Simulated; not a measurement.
**ZnO (P6_3mc): Ge_Zn, q = 0**

One charge state (0) of a substitutional impurity in ZnO (P6_3mc), run in a cell of 72 host atoms with 1 Zn taken out and 1 Ge put in.

Calculated with an electronic-structure code; plane-wave PAW DFT, r2SCAN; relaxation and single points of a defect supercell.

**1. Set-up**

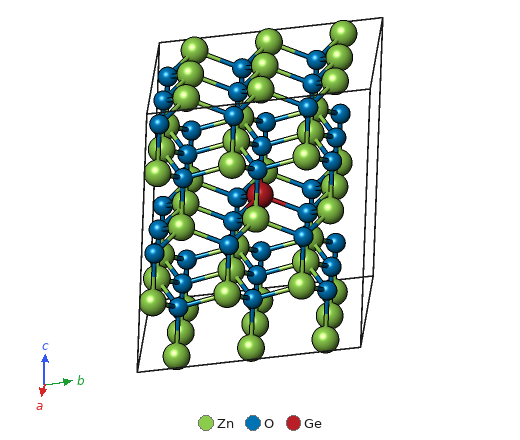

The cell as given, slightly off an axis (zinc green, oxygen blue, germanium red). Some periodic images of atoms are drawn too.

The cell holds 72 atoms: 35 Zn, 36 O and 1 Ge. Cell: a = 9.705 Å, b = 9.705 Å, c = 10.424 Å, α = 90.0°, β = 90.0°, γ = 120.0°. It derives from ZnO (space group P6_3mc). Nearest the centre at fractional (0.444, 0.556, 0.500): Ge38 at 0.00 Å, O11 at 1.97 Å, O43 at 1.97 Å, O35 at 1.97 Å, O40 at 1.98 Å, Zn9 at 3.21 Å, Zn41 at 3.21 Å, Zn13 at 3.21 Å.

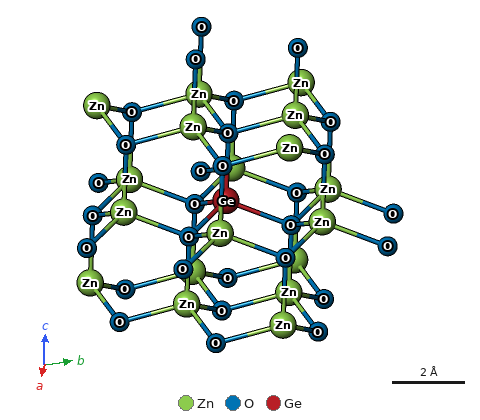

The atoms within 5 Å of the centre.

Coordinates:

```xyz
72
Lattice="9.7047 0.0000 0.0000 -4.8523 8.4045 0.0000 0.0000 0.0000 10.4244" Properties=species:S:1:pos:R:3 pbc="T T T"
Zn    1.6174    0.9338    2.6083
Zn    0.0000    1.8677    0.0022
O     1.6174    0.9338    4.5862
O     0.0000    1.8677    1.9801
Zn    1.6174    0.9338    7.8205
Zn    0.0000    1.8677    5.2144
O     1.6174    0.9338    9.7984
O     0.0000    1.8677    7.1923
Zn    0.0000    3.7353    2.6083
Zn   -1.6174    4.6692    0.0022
O     0.0000    3.7353    4.5862
O    -1.6174    4.6692    1.9801
Zn    0.0000    3.7353    7.8205
Zn   -1.6174    4.6692    5.2144
O     0.0000    3.7353    9.7984
O    -1.6174    4.6692    7.1923
Zn   -1.6174    6.5368    2.6083
Zn   -3.2349    7.4707    0.0022
O    -1.6174    6.5368    4.5862
O    -3.2349    7.4707    1.9801
Zn   -1.6174    6.5368    7.8205
Zn   -3.2349    7.4707    5.2144
O    -1.6174    6.5368    9.7984
O    -3.2349    7.4707    7.1923
Zn    4.8523    0.9338    2.6083
Zn    3.2349    1.8677    0.0022
O     4.8523    0.9338    4.5862
O     3.2349    1.8677    1.9801
Zn    4.8523    0.9338    7.8205
Zn    3.2349    1.8677    5.2144
O     4.8523    0.9338    9.7984
O     3.2349    1.8677    7.1923
Zn    3.2349    3.7353    2.6083
Zn    1.6174    4.6692    0.0022
O     3.2349    3.7353    4.5862
O     1.6174    4.6692    1.9801
Zn    3.2349    3.7353    7.8205
Ge    1.6174    4.6692    5.2144
O     3.2349    3.7353    9.7984
O     1.6174    4.6692    7.1923
Zn    1.6174    6.5368    2.6083
Zn    0.0000    7.4707    0.0022
O     1.6174    6.5368    4.5862
O     0.0000    7.4707    1.9801
Zn    1.6174    6.5368    7.8205
Zn    0.0000    7.4707    5.2144
O     1.6174    6.5368    9.7984
O     0.0000    7.4707    7.1923
Zn    8.0872    0.9338    2.6083
Zn    6.4698    1.8677    0.0022
O     8.0872    0.9338    4.5862
O     6.4698    1.8677    1.9801
Zn    8.0872    0.9338    7.8205
Zn    6.4698    1.8677    5.2144
O     8.0872    0.9338    9.7984
O     6.4698    1.8677    7.1923
Zn    6.4698    3.7353    2.6083
Zn    4.8523    4.6692    0.0022
O     6.4698    3.7353    4.5862
O     4.8523    4.6692    1.9801
Zn    6.4698    3.7353    7.8205
Zn    4.8523    4.6692    5.2144
O     6.4698    3.7353    9.7984
O     4.8523    4.6692    7.1923
Zn    4.8523    6.5368    2.6083
Zn    3.2349    7.4707    0.0022
O     4.8523    6.5368    4.5862
O     3.2349    7.4707    1.9801
Zn    4.8523    6.5368    7.8205
Zn    3.2349    7.4707    5.2144
O     4.8523    6.5368    9.7984
O     3.2349    7.4707    7.1923
```

The host's dielectric constants go in as inputs: (5.30, 5.30, 5.34) for the electrons alone, (10.07, 10.07, 10.93) with the ions, from a response run on this crystal (DFPT, PBEsol) at that run's own cell.

The cell's shortest repeat is 9.7 Å.

**2. Geometry, r2SCAN**

Random displacements of about 0.05 Å break the site symmetry at the start, so that the relaxation can reach a distorted minimum if there is one. Forces are taken at one point at (¼, ¼, ¼).

Contents of q0.relax/input.yaml:

```yaml
crystal:
  lattice:
    - [3.23489549, 0.0, 0.0]
    - [-1.61744775, 2.80150168, 0.0]
    - [0.0, 0.0, 5.2122085]
  atoms:
    - { symbol: Zn, position: [0.66666667, 0.33333333, 0.50041752] }
    - { symbol: Zn, position: [0.33333333, 0.66666667, 0.00041752] }
    - { symbol: O, position: [0.66666667, 0.33333333, 0.87989248] }
    - { symbol: O, position: [0.33333333, 0.66666667, 0.37989248] }
  supercell: [3, 3, 2]
  defects: [{ substitution: { at: 37, symbol: Ge } }]
basis:
  ecutwfc: 500
  xc_grid: 2
hamiltonian:
  xc: r2scan
  pseudopotentials: { kind: paw, paw: { folder: soft_1 } }
kpoints:
  mp_grid: { grid: [1, 1, 1], shift: [0.25, 0.25, 0.25] }
scf:
  occupations: { method: fixed }
  max_iter: 100
output:
  forces: true
  charged_corrections: { epsilon: [5.3, 5.3, 5.34], static_epsilon: [10.07, 10.07, 10.93] }
relax:
  f_tol: 0.02
  max_steps: 80
  random_displacement: { amplitude: 0.05, seed: 725 }
checkpoint:
  write: "../q0.relax.run"
  compress: false
  write_wavefunctions: true
  write_every: 100000
```

Command:

```console
dft run input.yaml --threads 4 --pin off --max-ram 15073MiB --backend cpu --events-out ev --progress --plain --runs-dir out
```

Numbers of over 12 decimals in the logs are rounded to 6 here.

The log of the run:

```text
[... repeated set-up lines and file paths are left out, and long positions are rounded to six places ...]
Engine: dft, aarch64-unknown-linux-gnu
Pseudopotentials: kind: paw
Pseudopotential: Zn, paw, valence charge 12, recommended cutoff 500 eV (meta_gga), soft_1/Zn.paw
Pseudopotential: O, paw, valence charge 6, recommended cutoff 500 eV (meta_gga), soft_1/O.paw
Pseudopotential: Ge, paw, valence charge 14, recommended cutoff 500 eV (meta_gga), soft_1/Ge.paw
Functional definition: r2SCAN
  parameter k0 = 0.174
  parameter k1 = 0.065
  parameter a1 = 4.9479
  exchange = r2scan_x(k0 = k0, k1 = k1, a1 = a1)
  correlation = r2scan_c
Crystal: 72 atoms, lattice volume = 850.248 Å³
Basis set: ecut = 500 eV, 21561 PW (Γ), exchange–correlation on 144×144×160 points (8 copies of the dense FFT grid, shifted against one another)
Bands: 397, of which v1, the nominal top of the filled ones, is band 325 counted from 1 (324 counted from 0)
Symmetry: 1 space group operations
k-points: 1
Non-local potential: Zn, projectors of the file, l = 0: 2, l = 1: 2, l = 2: 3, l = 3: 1
Non-local potential: O, projectors of the file, l = 0: 2, l = 1: 2, l = 2: 1
Non-local potential: Ge, projectors of the file, l = 0: 2, l = 1: 2, l = 2: 3, l = 3: 1
PAW form: soft (Blöchl's): semilocal exchange-correlation on the pseudo side does not see the compensation charge
PAW frozen core: Zn, regenerated for the run's functional (the file was generated under x = pbe(κ = 0.804, μ = 0.219515), c = pbe(β = 0.066725))
PAW frozen core: O, regenerated for the run's functional (the file was generated under x = pbe(κ = 0.804, μ = 0.219515), c = pbe(β = 0.066725))
PAW frozen core: Ge, regenerated for the run's functional (the file was generated under x = pbe(κ = 0.804, μ = 0.219515), c = pbe(β = 0.066725))
PAW one-centre angular grid: Zn, 590 points (default); XC on 160 Gauss nodes
PAW one-centre angular grid: O, 302 points (default); XC on 160 Gauss nodes
PAW one-centre angular grid: Ge, 590 points (default); XC on 160 Gauss nodes
Initial density: superposition of atomic densities (chi_scale 0.1, normalization cell, long waves kept (reshape's long-wave potential 0.14 eV rms))
Initial wavefunctions: pseudopotential atomic-orbital guess
Functional: x = r2scan, c = r2scan; τ floored in thin density (d = 2e-4 eV/Å³)
SCF iter   1: F=—  HF=-141210.000981 eV  |F-HF|=—  |Δ(HF+E_count)|=         —  Δρ=1.24e-1  dr2=7.24e1  dr2_τ=1.60e0  ethr=3.10e-3  ⟨swp⟩=4.0  Hψ=1445  notcnv=0  defer=69
preconditioner: auto → Resta (q_TF=auto, 2.609 Å⁻¹)  ε∞=5.6  [insulator: Δε(μ)=0.721 eV  Ē_g=15.126 eV  n_scr=242 (ndim 8)  ℏωp=32.5 eV  f_vac=0.000  ε∞_Penn≈5.6]
SCF iter   2: F=—  HF=-141192.404649 eV  |F-HF|=—  |Δ(HF+E_count)|=    1.76e1  Δρ=3.07e-2  dr2=6.65e0  dr2_τ=3.76e-1  ethr=3.10e-3  ⟨swp⟩=3.0  Hψ=725  notcnv=0  defer=70
SCF iter   3: F=—  HF=-141191.521650 eV  |F-HF|=—  |Δ(HF+E_count)|=   8.83e-1  Δρ=2.13e-2  dr2=3.10e0  dr2_τ=7.68e-2  ethr=1.02e-3  ⟨swp⟩=2.0  Hψ=756  notcnv=0  defer=70
SCF iter   4: F=—  HF=-141191.545131 eV  |F-HF|=—  |Δ(HF+E_count)|=   2.35e-2  Δρ=8.08e-3  dr2=2.67e-1  dr2_τ=1.14e-2  ethr=4.77e-4  ⟨swp⟩=2.0  Hψ=616  notcnv=0  defer=70
SCF iter   5: F=—  HF=-141191.746056 eV  |F-HF|=—  |Δ(HF+E_count)|=   2.01e-1  Δρ=3.30e-3  dr2=9.07e-2  dr2_τ=6.62e-3  ethr=4.11e-5  ⟨swp⟩=2.0  Hψ=761  notcnv=0  defer=70
SCF iter   6: F=—  HF=-141191.722803 eV  |F-HF|=—  |Δ(HF+E_count)|=   2.33e-2  Δρ=1.38e-3  dr2=8.91e-3  dr2_τ=3.12e-4  ethr=1.40e-5  ⟨swp⟩=2.0  Hψ=658  notcnv=0  defer=70
SCF iter   7: F=—  HF=-141191.725589 eV  |F-HF|=—  |Δ(HF+E_count)|=   2.79e-3  Δρ=4.36e-4  dr2=1.06e-3  dr2_τ=1.16e-4  ethr=1.37e-6  ⟨swp⟩=2.0  Hψ=653  notcnv=0  defer=70
SCF iter   8: F=—  HF=-141191.726193 eV  |F-HF|=—  |Δ(HF+E_count)|=   6.04e-4  Δρ=2.08e-4  dr2=2.92e-4  dr2_τ=2.90e-5  ethr=1.62e-7  ⟨swp⟩=2.0  Hψ=652  notcnv=0  defer=70
SCF iter   9: F=—  HF=-141191.726235 eV  |F-HF|=—  |Δ(HF+E_count)|=   4.15e-5  Δρ=6.27e-5  dr2=2.24e-5  dr2_τ=1.05e-6  ethr=4.49e-8  ⟨swp⟩=2.0  Hψ=651  notcnv=0  defer=70
SCF iter  10: F=-141191.726230 eV  HF=-141191.726239 eV  |F-HF|=9.08e-6  |Δ(HF+E_count)|=   4.80e-6  Δρ=3.87e-5  dr2=7.89e-6  dr2_τ=4.20e-7  ethr=1.54e-9  ⟨swp⟩=4.0  Hψ=1376  notcnv=0
SCF 1 converged in 10 iterations: F = -141191.726230 eV  dr2 = 7.89e-6
  greatest PAW one-centre occupation: 0.998 electrons in one spin orbital (limit 2), on the Ge atom at site 37 (counted from 0), in its partial waves of l = 2
relax step   1: F+E_penalty+E_count = -141191.72623023 eV  Δ(F+E_penalty+E_count) = +0.000e0 eV  max|allowed force component| = 1.297e0 eV/Å  Δτ_max = 0.0000 Å  (10 SCF iters, dr2 threshold 1.00e-5 eV, accepted)
[... the SCF cycles and remarks between the steps are left out from here to the last step ...]
relax step   2: F+E_penalty+E_count = -141192.40122882 eV  Δ(F+E_penalty+E_count) = -6.750e-1 eV  max|allowed force component| = 7.992e-1 eV/Å  Δτ_max = 0.0322 Å  (6 SCF iters, dr2 threshold 1.00e-4 eV, accepted)
relax step   3: F+E_penalty+E_count = -141192.89552435 eV  Δ(F+E_penalty+E_count) = -4.943e-1 eV  max|allowed force component| = 9.476e-2 eV/Å  Δτ_max = 0.0783 Å  (7 SCF iters, dr2 threshold 3.99e-5 eV, accepted)
relax step   4: F+E_penalty+E_count = -141192.90686035 eV  Δ(F+E_penalty+E_count) = -1.134e-2 eV  max|allowed force component| = 1.951e-1 eV/Å  Δτ_max = 0.0485 Å  (8 SCF iters, dr2 threshold 5.61e-7 eV, accepted)
relax step   5: F+E_penalty+E_count = -141192.92997957 eV  Δ(F+E_penalty+E_count) = -2.312e-2 eV  max|allowed force component| = 3.714e-1 eV/Å  Δτ_max = 0.1366 Å  (8 SCF iters, dr2 threshold 2.38e-6 eV, accepted)
relax step   6: F+E_penalty+E_count = -141192.96784526 eV  Δ(F+E_penalty+E_count) = -3.787e-2 eV  max|allowed force component| = 4.288e-1 eV/Å  Δτ_max = 0.1925 Å  (6 SCF iters, dr2 threshold 1.00e-4 eV, accepted)
relax step   7: F+E_penalty+E_count = -141193.01670970 eV  Δ(F+E_penalty+E_count) = -4.886e-2 eV  max|allowed force component| = 3.899e-1 eV/Å  Δτ_max = 0.1939 Å  (6 SCF iters, dr2 threshold 1.00e-4 eV, accepted)
relax step   8: F+E_penalty+E_count = -141193.12638736 eV  Δ(F+E_penalty+E_count) = -1.097e-1 eV  max|allowed force component| = 9.347e-1 eV/Å  Δτ_max = 0.2000 Å  (7 SCF iters, dr2 threshold 1.00e-4 eV, accepted)
relax step   9: F+E_penalty+E_count = -141193.16414538 eV  Δ(F+E_penalty+E_count) = -3.776e-2 eV  max|allowed force component| = 5.245e-1 eV/Å  Δτ_max = 0.1387 Å  (6 SCF iters, dr2 threshold 1.00e-4 eV, accepted)
relax step  10: F+E_penalty+E_count = -141193.20147057 eV  Δ(F+E_penalty+E_count) = -3.733e-2 eV  max|allowed force component| = 2.901e-2 eV/Å  Δτ_max = 0.0555 Å  (5 SCF iters, dr2 threshold 8.66e-5 eV, accepted)
relax step  11: F+E_penalty+E_count = -141193.20148451 eV  Δ(F+E_penalty+E_count) = -1.394e-5 eV  max|allowed force component| = 2.881e-2 eV/Å  Δτ_max = 0.0000 Å  (5 SCF iters, accepted)
SCF iter   1: F=—  HF=-141193.199288 eV  |F-HF|=—  |Δ(HF+E_count)|=         —  Δρ=7.43e-4  dr2=2.26e-3  dr2_τ=1.45e-2  ethr=3.40e-6  ⟨swp⟩=5.0  Hψ=898  notcnv=0  defer=70
SCF iter   2: F=—  HF=-141193.201623 eV  |F-HF|=—  |Δ(HF+E_count)|=   2.34e-3  Δρ=3.90e-4  dr2=5.13e-4  dr2_τ=1.84e-5  ethr=3.48e-7  ⟨swp⟩=2.0  Hψ=756  notcnv=0  defer=70
SCF iter   3: F=—  HF=-141193.201627 eV  |F-HF|=—  |Δ(HF+E_count)|=   4.04e-6  Δρ=1.01e-4  dr2=5.70e-5  dr2_τ=7.08e-6  ethr=7.89e-8  ⟨swp⟩=2.0  Hψ=653  notcnv=0  defer=68
SCF iter   4: F=—  HF=-141193.202319 eV  |F-HF|=—  |Δ(HF+E_count)|=   6.92e-4  Δρ=3.15e-5  dr2=5.44e-6  dr2_τ=7.41e-7  ethr=8.76e-9  ⟨swp⟩=2.0  Hψ=656  notcnv=0  defer=66
SCF iter   5: F=—  HF=-141193.202320 eV  |F-HF|=—  |Δ(HF+E_count)|=   1.10e-6  Δρ=1.17e-5  dr2=1.17e-6  dr2_τ=3.95e-8  ethr=8.37e-10  ⟨swp⟩=2.0  Hψ=656  notcnv=0  defer=66
SCF iter   6: F=—  HF=-141193.202320 eV  |F-HF|=—  |Δ(HF+E_count)|=   3.11e-7  Δρ=8.07e-6  dr2=4.18e-7  dr2_τ=2.11e-8  ethr=1.80e-10  ⟨swp⟩=2.0  Hψ=656  notcnv=0  defer=66
SCF iter   7: F=-141193.202320 eV  HF=-141193.202320 eV  |F-HF|=1.46e-10  |Δ(HF+E_count)|=   1.02e-7  Δρ=1.79e-6  dr2=2.09e-8  dr2_τ=8.61e-10  ethr=1.54e-11  ⟨swp⟩=2.0  Hψ=1377  notcnv=0
SCF 12 converged in 7 iterations: F = -141193.202320 eV  dr2 = 2.09e-8
relax step  12: F+E_penalty+E_count = -141193.20232039 eV  Δ(F+E_penalty+E_count) = -8.359e-4 eV  max|allowed force component| = 1.521e-2 eV/Å  Δτ_max = 0.0077 Å  (7 SCF iters, accepted)
NSCF: frozen V_eff on 1 k-points
the band table was solved once a step of the walk had ended and its energy, with any forces and stress, was formed, with the checks that follow a solve (1535 applications of the Hamiltonian). They found nothing against the state; [...]
iter 1 solved again at ethr=3.23e-12 eV; its pass at ethr=3.10e-3 eV (dr2=2.10e-8 eV) is discarded
SCF iter   1: F=—  HF=-141193.202320 eV  |F-HF|=—  |Δ(HF+E_count)|=         —  Δρ=1.79e-6  dr2=2.09e-8  dr2_τ=8.61e-10  ethr=3.23e-12  ⟨swp⟩=3.0  Hψ=1480  notcnv=0
SCF iter   2: F=-141193.202320 eV  HF=-141193.202320 eV  |F-HF|=2.33e-10  |Δ(HF+E_count)|=   3.58e-9  Δρ=1.02e-6  dr2=8.89e-9  dr2_τ=2.29e-10  ethr=3.21e-12  ⟨swp⟩=3.0  Hψ=1049  notcnv=0
SCF 13 converged in 2 iterations: F = -141193.202320 eV  dr2 = 8.89e-9
NSCF: frozen V_eff on 1 k-points
the band table was solved once a step of the walk had ended and its energy, with any forces and stress, was formed, with the checks that follow a solve (1121 applications of the Hamiltonian). They found nothing against the state; [...]
SCF converged after 2 iterations
Free energy (F): -141193.202320 eV
Harris-Foulkes:  -141193.202320 eV  (|F-HF|=2.33e-10)
Internal energy: -141193.202320 eV  (E = F + TS)
E sigma→0 (E₀):  -141193.202320 eV
Fermi energy:    7.934139 eV
--- Per-component energies (eV) ---
  E_band       = 714.967061
  E_kinetic    = 11290.621378
  E_local      = -80135.055277  (includes V_loc(G=0)·N_el)
  E_nonlocal   = 31199.522409
  E_hartree    = 30432.234348
  E_xc         = -5043.410877
  E_vxc        = -5506.514268  (∫ρ·V_xc dr)
  E_paw        = -75110.460822  (= ΣΔE_a)
  E_vpaw       = -17322.430348  (= ΣTr[D̂ρ^β])
  E_aug_tail   = 0.011790  (compensation charges beyond the density's cutoff)
  E_vtau       = 324.343042  (kinetic-family band-sum trace: ∫τ·v_τ [+ j·A + Jᵃ·Aᵃ] dr)
  E_ewald      = -53818.038038
  E_core_change = -8.627231  (= ΣΔE_core)
  E_smearing   = -0.000000  (= −TS)
  E_closure    = 0.000000  (closes the sum)
  Σ components = -141193.202320   (vs F -141193.202320, Δ=0.00e0)
--- Forces (eV/Å), atoms counted from 1 ---
  atom   1  Zn    -0.00207528     0.00102743    -0.00195080
  atom   2  Zn     0.00205913    -0.00110333     0.00204097
  [... 6 atoms left out ...]
  atom   9  Zn    -0.00414708    -0.00169496    -0.00742717
  [... 1 atom left out ...]
  atom  11  O      0.00090922    -0.00432595     0.00831388
  [... 1 atom left out ...]
  atom  13  Zn    -0.00112686     0.00144245    -0.00503174
  [... 19 atoms left out ...]
  atom  33  Zn     0.00165711    -0.00038388    -0.00601906
  [... 1 atom left out ...]
  atom  35  O      0.01273007    -0.00756797     0.00656242
  [... 2 atoms left out ...]
  atom  38  Ge    -0.01173073     0.00368829     0.00148661
  [... 1 atom left out ...]
  atom  40  O     -0.00150614     0.00276854    -0.00133112
  atom  41  Zn    -0.00030990     0.00378748    -0.00670582
  [... 1 atom left out ...]
  atom  43  O      0.00474865     0.00621918     0.00847485
  [... 1 atom left out ...]
  atom  45  Zn    -0.00170433     0.00077005    -0.00751145
  [... 27 atoms left out ...]
  max |Σ_I F_I| component: 1.09e-2 eV/Å
--- Band table (eV) ---
  k-point 0: bands = ["-16.9258", "-16.9245", "-16.7920", "-16.7880", [... 389 left out ...] "17.6167", "17.6776", "17.7873", "17.8783"]
--- Relaxed structure (12 steps of the walk, 12 accepted, 0 SCFs on fresh bases) ---
  F+E_penalty+E_count = -141193.20232039 eV   max|allowed force component| = 1.521e-2 eV/Å
  atoms:
    - { symbol: Zn, position: [0.221677, 0.109993, 0.252034] }
    - { symbol: Zn, position: [0.108199, 0.218049, 0.002945] }
    [... 6 atoms left out ...]
    - { symbol: Zn, position: [0.225878, 0.446611, 0.235334] }
    [... 1 atom left out ...]
    - { symbol: O, position: [0.235504, 0.452231, 0.429389] }
    [... 1 atom left out ...]
    - { symbol: Zn, position: [0.216835, 0.442227, 0.760305] }
    [... 19 atoms left out ...]
    - { symbol: Zn, position: [0.554380, 0.446356, 0.235324] }
    [... 1 atom left out ...]
    - { symbol: O, position: [0.549330, 0.451635, 0.429203] }
    [... 2 atoms left out ...]
    - { symbol: Ge, position: [0.444449, 0.555980, 0.509276] }
    [... 1 atom left out ...]
    - { symbol: O, position: [0.444484, 0.555821, 0.772606] }
    - { symbol: Zn, position: [0.554051, 0.774824, 0.235533] }
    [... 1 atom left out ...]
    - { symbol: O, position: [0.548292, 0.765047, 0.429552] }
    [... 1 atom left out ...]
    - { symbol: Zn, position: [0.558146, 0.783506, 0.760223] }
    [... 27 atoms left out ...]
```

The job ended after 6.5 min (4 threads of Arm Neoverse V1, shared host; peak memory 2.9 GiB; 25 min of CPU time).

Relaxation path:

```csv
step,energy less that of the first step (eV),largest force component (eV/Å)
1,0.0000,1.2971
2,-0.6750,0.7992
3,-1.1693,0.0948
4,-1.1806,0.1951
5,-1.2037,0.3714
6,-1.2416,0.4288
7,-1.2905,0.3899
8,-1.4002,0.9347
9,-1.4379,0.5245
10,-1.4752,0.0290
11,-1.4753,0.0288
12,-1.4761,0.0152
```

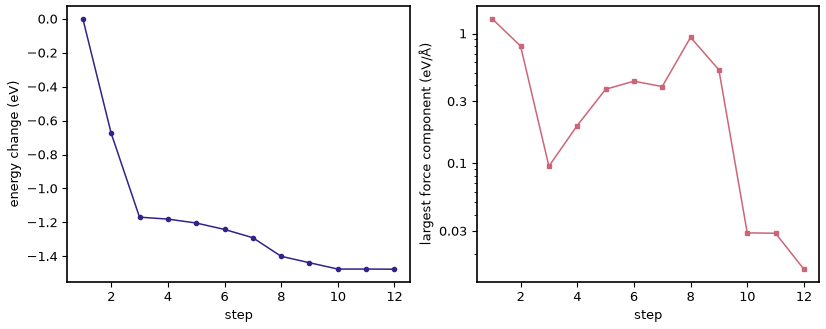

Energy and largest force along the relaxation.

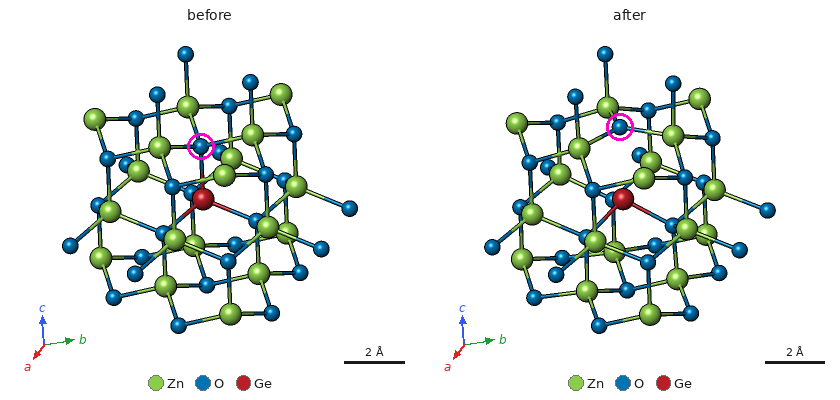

Before and after: the atoms that start within 5 Å of the centre. O40, which moves most, is ringed if it is among them.

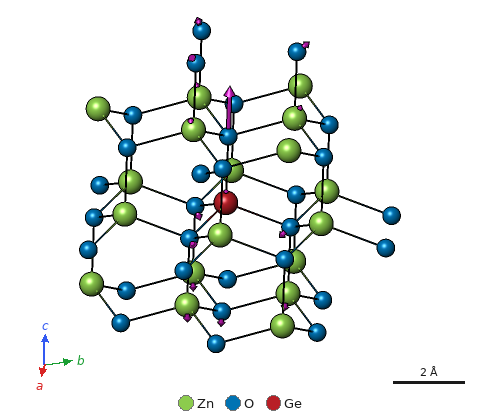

Displacements in the relaxation from the typed sites near the centre, exaggerated, the mean shift taken out; the longest in the cell stands for 0.85 Å.

The atoms that moved most (Å, from the sites as typed, ahead of the random displacement, the mean shift of all atoms taken out):

| atom | dx | dy | dz | length |
| --- | --- | --- | --- | --- |
| O40 | 0.002 | -0.003 | 0.851 | 0.851 |
| Zn34 | -0.002 | 0.002 | -0.236 | 0.236 |
| Zn9 | 0.028 | 0.013 | -0.166 | 0.169 |
| O15 | -0.109 | -0.059 | 0.113 | 0.167 |
| Zn33 | -0.018 | 0.011 | -0.166 | 0.167 |
| O47 | -0.005 | 0.125 | 0.111 | 0.167 |
| Zn41 | 0.002 | -0.030 | -0.164 | 0.167 |
| O11 | 0.094 | 0.060 | -0.121 | 0.164 |

The largest force component ends at 0.0152 eV/Å, within the tolerance of 0.02 eV/Å. The energy fell by 1.48 eV, counted from the randomly displaced start.

Neighbours of Ge38 at the end:

```
atom  distance (Å)
 O11         1.944
 O43         1.944
 O35         1.947
 O40         2.745
 Zn6         3.211
Zn30         3.212
Zn70         3.213
Zn62         3.215
Zn14         3.219
Zn46         3.222
Zn37         3.239
Zn45         3.240
Zn13         3.242
```

Among the bonds that opened: O40–Ge38 1.98 to 2.75 Å.

(Continued in part 2 of 2.)

[Logs are printed without paths, hosts, clocks, repeated set-up lines and the standing remarks that a program may print on its own settings, such as how far it seeks lower states.]

[Hosts, paths, dates, database ids (printed as entryN), source tags and the programs' standing remarks are cut or masked in the printed files.]

[A defect's name tells the site on which it was built; relaxed atoms can leave that site.]

[For some hosts the program warned that the k-mesh of the response run may be too coarse for force constants and the static dielectric constant; such warnings are not shown here.]
